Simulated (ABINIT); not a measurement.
# CsPbCl3 (Pm-3m): making up for missing bands

Aim: few bands, with and without a completion of the sum over empty states, for CsPbCl3 (Pm-3m).

Calculated with ABINIT 10.8.3; PBE and many-body steps on it, plane waves.

**1. The starting structure**

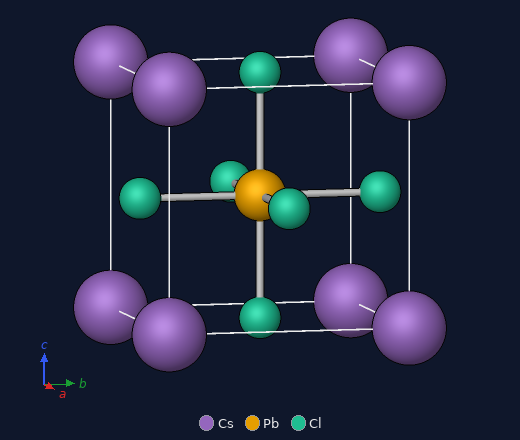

Start, viewed slightly off an axis; caesium purple, lead orange, chlorine teal. Some periodic images of atoms are drawn too.

The cell and positions come from the Crystallography Open Database and are kept as given unless a step says otherwise. Spin-orbit coupling is left out unless a step names it.

**2. Empty states on the mesh, 2×2×2 mesh, 292 bands**

This step: ABINIT 10.8.3; DFT, PBE, plane waves, norm-conserving pseudopotentials.

The sums over transitions need many empty states on a uniform mesh; this step solves for them.

run.abi reads:

```
acell 3*1.0 Angstrom
rprim 
  5.605000000000 0.000000000000 0.000000000000
  0.000000000000 5.605000000000 0.000000000000
  0.000000000000 0.000000000000 5.605000000000
ntypat 3
znucl 55 82 17
natom 5
typat 1 2 3 3 3
xred 
  0.000000000000 0.000000000000 0.000000000000
  0.500000000000 0.500000000000 0.500000000000
  0.500000000000 0.500000000000 0.000000000000
  0.000000000000 0.500000000000 0.500000000000
  0.500000000000 0.000000000000 0.500000000000
pp_dirpath "pseudos"
pseudos "Cs.upf, Pb.upf, Cl.upf"
ecut 25
ngkpt 2 2 2
nshiftk 1
shiftk 0 0 0
kptopt 1
chksymbreak 0
iscf -2
irdden 1
istwfk *1
nband 292
nbdbuf 26
tolwfr 1e-09
nstep 60
prtvol 0
indata_prefix "in"
outdata_prefix "out"
tmpdata_prefix "tmp"
```

Command:

```bash
$ OMP_NUM_THREADS=1 mpirun -n 8 abinit run.abi > log
```

Numbers of over 12 decimals in the logs are rounded to 6 here.

What it wrote:

```text
.Version 10.8.3 of ABINIT. v10.8.2 released Aug 2026.

 Symmetries : space group Pm -3 m (#221); Bravais cP (primitive cubic)
[... echo of the input left out ...]
== DATASET  1 ==================================================================
-   mpi_nproc: 8, omp_nthreads: 1 (-1 if OMP is not activated)
-    --> not optimal distribution: autoparal keyword recommended in input file <--

--- !DatasetInfo
iteration_state: {dtset: 1, }
dimensions: {natom: 5, nkpt: 4, mband: 292, nsppol: 1, nspinor: 1, nspden: 1, mpw: 7123, }
cutoff_energies: {ecut:  25.0, pawecutdg:  -1.0, }
[...]
2.58694    2.58695    2.61413    2.61414    2.61415    2.63676    2.63678    2.63686
   2.64063    2.67509    2.67666    2.67780    2.68891    2.68906    2.69048    2.69878
   2.69889    2.69898    2.70028    2.70806
 prteigrs : prtvol=0 or 1, do not print more k-points.

== END DATASET(S) ==============================================================
================================================================================

 -outvars: echo values of variables after computation  --------
            nband         292
             nkpt           4
          spgroup         221
 [... the other variables as echoed above ...]

 Calculation completed.
```

It took 2.2 min on 8 MPI ranks of Intel Xeon 6975P-C (Granite Rapids), shared host; peak memory 0.84 GiB.

This step gave:

| Property | Result |
| --- | --- |
| gap | 1.933 eV |
| k of the valence top | 0.5, 0.5, 0.5 |
| k of the conduction bottom | 0.5, 0.5, 0.5 |
| least direct gap | 1.933 eV |
| k points computed | 4 |
| lowest point of the top converged band, above the valence top | 65.1620 eV |

On this mesh the gap is 1.933 eV.

The density comes from a self-consistent run that is not shown.

**3. Screening, 2×2×2 mesh, 266 bands, screening to 152.4 eV**

The RPA dielectric matrix is built and inverted for each q.

This step: RPA screening on PBE, plane waves, norm-conserving pseudopotentials.

run.abi, as its differences from that of step 2:

```diff
@@ -23,10 +23,11 @@
 chksymbreak 0
-iscf -2
-irdden 1
 istwfk *1
-nband 292
-nbdbuf 26
-tolwfr 1e-09
-nstep 60
-prtvol 0
+occopt 1
+irdwfk 1
+optdriver 3
+nband 266
+ecuteps 5.6
+inclvkb 2
+awtr 1
+symchi 1
 indata_prefix "in"
```

What it wrote:

```text
.Version 10.8.3 of ABINIT. v10.8.2 released Aug 2026.

 Symmetries : space group Pm -3 m (#221); Bravais cP (primitive cubic)
[... echo of the input left out ...]
== DATASET  1 ==================================================================
-   mpi_nproc: 8, omp_nthreads: 1 (-1 if OMP is not activated)

--- !DatasetInfo
iteration_state: {dtset: 1, }
dimensions: {natom: 5, nkpt: 4, mband: 266, nsppol: 1, nspinor: 1, nspden: 1, mpw: 7123, }
cutoff_energies: {ecut:  25.0, pawecutdg:  -1.0, }
electrons: {nelect:   4.40000000E+01, charge:   0.00000000E+00, occopt:   1.00000000E+00, tsmear:   1.00000000E-02, }

 SCREENING: Calculation of the susceptibility and dielectric matrices

 Based on a program developped by R.W. Godby, V. Olevano, G. Onida, and L. Reining.
 Incorporated in ABINIT by V. Olevano, G.-M. Rignanese, and M. Torrent.
.Using double precision arithmetic ; gwpc =  8

[... cell and pseudopotentials left out ...]
--------------------------------------------------------------------------------

 ==== K-mesh for the wavefunctions ====
 Number of points in the irreducible wedge :     4
[... list of points left out ...]
 Together with 48 symmetry operations and time-reversal symmetry
 yields     8 points in the full Brillouin Zone.

 ==== Q-mesh for the screening function ====
 Number of points in the irreducible wedge :     4
[... list of points left out ...]
 Together with 48 symmetry operations and time-reversal symmetry
 yields     8 points in the full Brillouin Zone.

 setmesh: FFT mesh size selected  =    36x   36x   36
          total number of points  =        46656

 vcoul_init : cutoff-mode = AUXILIARY_FUNCTION
 q-points for optical limit:   1
     1)      0.000010    0.000020    0.000030

- screening: taking advantage of time-reversal symmetry
- Maximum band index for partially occupied states nbvw = 22
- Remaining bands to be divided among processors   nbcw = 244
- Number of bands treated by each node ~30

 Number of electrons calculated from density =   44.0000; Expected =   44.0000
 average of density, n =  0.037028
 r_s =    1.8612
 omega_plasma =   18.5618 [eV]

 calculating chi0 at frequencies [eV] :
  1    0.000000E+00    0.000000E+00
  2    0.000000E+00    1.856181E+01

--------------------------------------------------------------------------------
  q-point number  1        q = ( 0.000000, 0.000000, 0.000000) [r.l.u.]
--------------------------------------------------------------------------------
[... chi0 elements left out ...]
 For q-point:  0.000010 0.000020 0.000030
  dielectric constant =   7.1913
  dielectric constant without local fields =   8.2864

  Average fulfillment of the sum rule on Im[epsilon] for q-point    1 :     84.86  [%]
[... wings left out ...]
  q-point number  2        q = ( 0.500000, 0.000000, 0.000000) [r.l.u.]
--------------------------------------------------------------------------------
[... chi0 elements left out ...]
  Average fulfillment of the sum rule on Im[epsilon] for q-point    2 :     92.11  [%]

 [... 2 further q-points ...]
```

Elapsed: 70 s, on 8 MPI ranks; peak memory 2.7 GiB; 9.3 min of CPU time.

This step gave:

```
ε∞ with local fields, on this mesh, along the program's q direction : 7.191
the same without local fields                                       : 8.286
plasma frequency                                                    : 18.56 eV
plane waves in the screening matrix                                 : 739
```

Local fields lower ε∞ by 13 %. On a Γ-centred mesh this coarse the value itself is usually too large, while a short band sum pulls it down.

**4. 266 bands**

The self-energy is evaluated for the states that the input lists, and the levels follow from it, in one-shot runs by the linearised quasiparticle equation.

This step: G0W0 on PBE, plane waves, norm-conserving pseudopotentials.

run.abi, as its differences from that of step 3:

```diff
@@ -26,8 +26,17 @@
 irdwfk 1
-optdriver 3
+optdriver 4
 nband 266
+gwcalctyp 0
+ecutsigx 25
+symsigma 1
+nkptgw 2
+kptgw 
+  0.5000000000 0.5000000000 0.5000000000
+  0.0000000000 0.0000000000 0.0000000000
+bdgw 
+  19 25
+  20 25
 ecuteps 5.6
-inclvkb 2
-awtr 1
-symchi 1
+irdscr 1
+ppmodel 1
 indata_prefix "in"
```

What it wrote:

```text
.Version 10.8.3 of ABINIT. v10.8.2 released Aug 2026.

 Symmetries : space group Pm -3 m (#221); Bravais cP (primitive cubic)
[... echo of the input left out ...]
== DATASET  1 ==================================================================
-   mpi_nproc: 8, omp_nthreads: 1 (-1 if OMP is not activated)

--- !DatasetInfo
iteration_state: {dtset: 1, }
dimensions: {natom: 5, nkpt: 4, mband: 266, nsppol: 1, nspinor: 1, nspden: 1, mpw: 7123, }
cutoff_energies: {ecut:  25.0, pawecutdg:  -1.0, }
electrons: {nelect:   4.40000000E+01, charge:   0.00000000E+00, occopt:   1.00000000E+00, tsmear:   1.00000000E-02, }

 SIGMA: Calculation of the GW corrections

 Based on a program developped by R.W. Godby, V. Olevano, G. Onida, and L. Reining.
 Incorporated in ABINIT by V. Olevano, G.-M. Rignanese, and M. Torrent.
.Using double precision arithmetic ; gwpc =  8

[... cell and pseudopotentials left out ...]
--------------------------------------------------------------------------------

 ==== K-mesh for the wavefunctions ====
 Number of points in the irreducible wedge :     4
[... list of points left out ...]
 Together with 48 symmetry operations and time-reversal symmetry
 yields     8 points in the full Brillouin Zone.

 ==== Q-mesh for screening function ====
 Number of points in the irreducible wedge :     4
[... list of points left out ...]
 Together with 48 symmetry operations and time-reversal symmetry
 yields     8 points in the full Brillouin Zone.

 vcoul_init : cutoff-mode = AUXILIARY_FUNCTION
 q-points for optical limit:   1
     1)      0.000010    0.000020    0.000030
 setmesh: FFT mesh size selected  =    48x   48x   48
          total number of points  =       110592

 Number of electrons calculated from density =   44.0000; Expected =   44.0000
 average of density, n =  0.037028
 r_s =    1.8612
 omega_plasma =   18.5618 [eV]

 === KS Band Gaps ===
  >>>> For spin  1
   Minimum direct gap =   1.9335 [eV], located at k-point      :   0.5000  0.5000  0.5000
   Fundamental gap    =   1.9335 [eV], Top of valence bands at :   0.5000  0.5000  0.5000
                                       Bottom of conduction at :   0.5000  0.5000  0.5000
 SIGMA fundamental parameters:
 PLASMON POLE MODEL  1
 number of plane-waves for SigmaX                 7123
 number of plane-waves for SigmaC and W            739
 number of plane-waves for wavefunctions          7123
 number of bands                                   266
 number of independent spin polarizations            1
 number of spinorial components                      1
 number of k-points in IBZ                           4
 number of q-points in IBZ                           4
 number of symmetry operations                      48
 number of k-points in BZ                            8
 number of q-points in BZ                            8
 number of frequencies for dSigma/dE                 9
 frequency step for dSigma/dE [eV]                0.25
 number of omega for Sigma on real axis              0
 max omega for Sigma on real axis  [eV]           0.00
 zcut for avoiding poles [eV]                     0.10

 EPSILON^-1 parameters (SCR file):
 dimension of the eps^-1 matrix on file            739
 dimension of the eps^-1 matrix used               739
 number of plane-waves for wavefunctions          7123
 number of bands                                   266
 number of q-points in IBZ                           4
 number of frequencies                               2
 number of real frequencies                          1
 number of imag frequencies                          1

 matrix elements of self-energy operator (all in [eV])

 Perturbative Calculation

--- !SelfEnergy_ee
iteration_state: {dtset: 1, }
kpoint     : [   0.500,    0.500,    0.500, ]
spin       : 1
KS_gap     :    1.933
QP_gap     :    3.166
Delta_QP_KS:    1.232
data: !SigmaeeData |
     Band     E0 <VxcDFT>   SigX SigC(E0)      Z dSigC/dE  Sig(E)    E-E0       E
       19  -0.178 -14.256 -18.504   2.861   0.769  -0.300 -15.324  -1.067  -1.245
       20  -0.178 -14.256 -18.504   2.861   0.769  -0.300 -15.324  -1.067  -1.245
       21  -0.178 -14.256 -18.504   2.861   0.769  -0.300 -15.324  -1.067  -1.245
       22   2.026 -15.396 -17.861   1.417   0.788  -0.269 -16.222  -0.826   1.199
       23   3.959  -9.887  -6.509  -2.882   0.818  -0.222  -9.481   0.406   4.365
       24   3.959  -9.887  -6.509  -2.882   0.818  -0.222  -9.481   0.406   4.365
[...]
--- !SelfEnergy_ee
iteration_state: {dtset: 1, }
kpoint     : [   0.000,    0.000,    0.000, ]
spin       : 1
KS_gap     :    5.875
QP_gap     :    7.186
Delta_QP_KS:    1.311
data: !SigmaeeData |
     Band     E0 <VxcDFT>   SigX SigC(E0)      Z dSigC/dE  Sig(E)    E-E0       E
[...]
23   5.379  -6.339  -2.683  -3.364   0.840  -0.190  -6.094   0.245   5.624
       24   6.319  -6.633  -2.877  -3.260   0.841  -0.189  -6.216   0.416   6.735
       25   6.319  -6.633  -2.877  -3.260   0.841  -0.189  -6.216   0.416   6.735

== END DATASET(S) ==============================================================
================================================================================

 -outvars: echo values of variables after computation  --------
           etotal      0.0000000000E+00
            nband         266
             nkpt           4
          spgroup         221
 [... the other variables as echoed above ...]

 Calculation completed.
```

Run time: 73 s. Hardware: 8 MPI ranks; peak memory 3.1 GiB; 9.7 min of CPU time.

This step gave:

```yaml
g0w0_gap_on_the_points_computed: 3.166 eV
starting_gap_on_the_mesh: 1.933 eV
k_of_the_valence_top: 0.5, 0.5, 0.5
k_of_the_conduction_bottom: 0.5, 0.5, 0.5
z_at_the_valence_top: 0.788
z_at_the_conduction_bottom: 0.818
least_direct_g0w0_gap_on_the_computed_points: 3.166 eV
```

The gap on the mesh goes from 1.93 eV to 3.17 eV, a correction of +1.23 eV.

**5. Screening, 2×2×2 mesh, 43 bands, screening to 152.4 eV**

This step: RPA screening on PBE, plane waves, norm-conserving pseudopotentials.

run.abi, as its differences from that of step 4:

```diff
@@ -26,17 +26,8 @@
 irdwfk 1
-optdriver 4
-nband 266
-gwcalctyp 0
-ecutsigx 25
-symsigma 1
-nkptgw 2
-kptgw 
-  0.5000000000 0.5000000000 0.5000000000
-  0.0000000000 0.0000000000 0.0000000000
-bdgw 
-  19 25
-  20 25
+optdriver 3
+nband 43
 ecuteps 5.6
-irdscr 1
-ppmodel 1
+inclvkb 2
+awtr 1
+symchi 1
 indata_prefix "in"
```

What it wrote:

```text
.Version 10.8.3 of ABINIT. v10.8.2 released Aug 2026.

 Symmetries : space group Pm -3 m (#221); Bravais cP (primitive cubic)
[... echo of the input left out ...]
== DATASET  1 ==================================================================
-   mpi_nproc: 8, omp_nthreads: 1 (-1 if OMP is not activated)

--- !DatasetInfo
iteration_state: {dtset: 1, }
dimensions: {natom: 5, nkpt: 4, mband: 43, nsppol: 1, nspinor: 1, nspden: 1, mpw: 7123, }
cutoff_energies: {ecut:  25.0, pawecutdg:  -1.0, }
electrons: {nelect:   4.40000000E+01, charge:   0.00000000E+00, occopt:   1.00000000E+00, tsmear:   1.00000000E-02, }

 SCREENING: Calculation of the susceptibility and dielectric matrices

 Based on a program developped by R.W. Godby, V. Olevano, G. Onida, and L. Reining.
 Incorporated in ABINIT by V. Olevano, G.-M. Rignanese, and M. Torrent.
.Using double precision arithmetic ; gwpc =  8

[... cell and pseudopotentials left out ...]
--------------------------------------------------------------------------------

 ==== K-mesh for the wavefunctions ====
 Number of points in the irreducible wedge :     4
[... list of points left out ...]
 Together with 48 symmetry operations and time-reversal symmetry
 yields     8 points in the full Brillouin Zone.

 ==== Q-mesh for the screening function ====
 Number of points in the irreducible wedge :     4
[... list of points left out ...]
 Together with 48 symmetry operations and time-reversal symmetry
 yields     8 points in the full Brillouin Zone.

 setmesh: FFT mesh size selected  =    36x   36x   36
          total number of points  =        46656

 vcoul_init : cutoff-mode = AUXILIARY_FUNCTION
 q-points for optical limit:   1
     1)      0.000010    0.000020    0.000030

- screening: taking advantage of time-reversal symmetry
- Maximum band index for partially occupied states nbvw = 22
- Remaining bands to be divided among processors   nbcw = 21
- Number of bands treated by each node ~2

 Number of electrons calculated from density =   44.0000; Expected =   44.0000
 average of density, n =  0.037028
 r_s =    1.8612
 omega_plasma =   18.5618 [eV]

 calculating chi0 at frequencies [eV] :
  1    0.000000E+00    0.000000E+00
  2    0.000000E+00    1.856181E+01

--------------------------------------------------------------------------------
  q-point number  1        q = ( 0.000000, 0.000000, 0.000000) [r.l.u.]
--------------------------------------------------------------------------------
[... chi0 elements left out ...]
 For q-point:  0.000010 0.000020 0.000030
  dielectric constant =   7.0791
  dielectric constant without local fields =   8.0900

  Average fulfillment of the sum rule on Im[epsilon] for q-point    1 :     24.18  [%]
[... wings left out ...]
  q-point number  2        q = ( 0.500000, 0.000000, 0.000000) [r.l.u.]
--------------------------------------------------------------------------------
[... chi0 elements left out ...]
  Average fulfillment of the sum rule on Im[epsilon] for q-point    2 :     36.89  [%]

 [... 2 further q-points ...]
```

Wall time 12 s (8 MPI ranks); peak memory 1.8 GiB; 93 s of CPU time.

This step gave:

| Item | Value |
| --- | --- |
| ε∞ with local fields, on this mesh, along the program's q direction | 7.079 |
| the same without local fields | 8.09 |
| plasma frequency | 18.56 eV |
| plane waves in the screening matrix | 739 |

[end of part 1 of 2]

[Paths, hosts, dates, memory and timing lines, banners, echoed tables and standing remarks are left out of the program output.]

[Logs are printed without paths, hosts, clocks, repeated set-up lines and the standing remarks that a program may print on its own settings, such as how far it seeks lower states.]

[Runs of the session that timed out or met a known fault of the program may be left out.]

[Hosts, paths, dates, database ids (printed as entryN), source tags and the programs' standing remarks are cut or masked in the printed files.]

[G0W0 gaps are taken among the corrected bands and points alone; a level outside them can change the order at an edge.]

[Where the unnamed code stands beside ABINIT at settings called matched, ABINIT's density can come from a denser mesh and the files from another edition; pairs whose starting gaps differed by over 0.03 eV were left out, so agreement reads better than it is.]
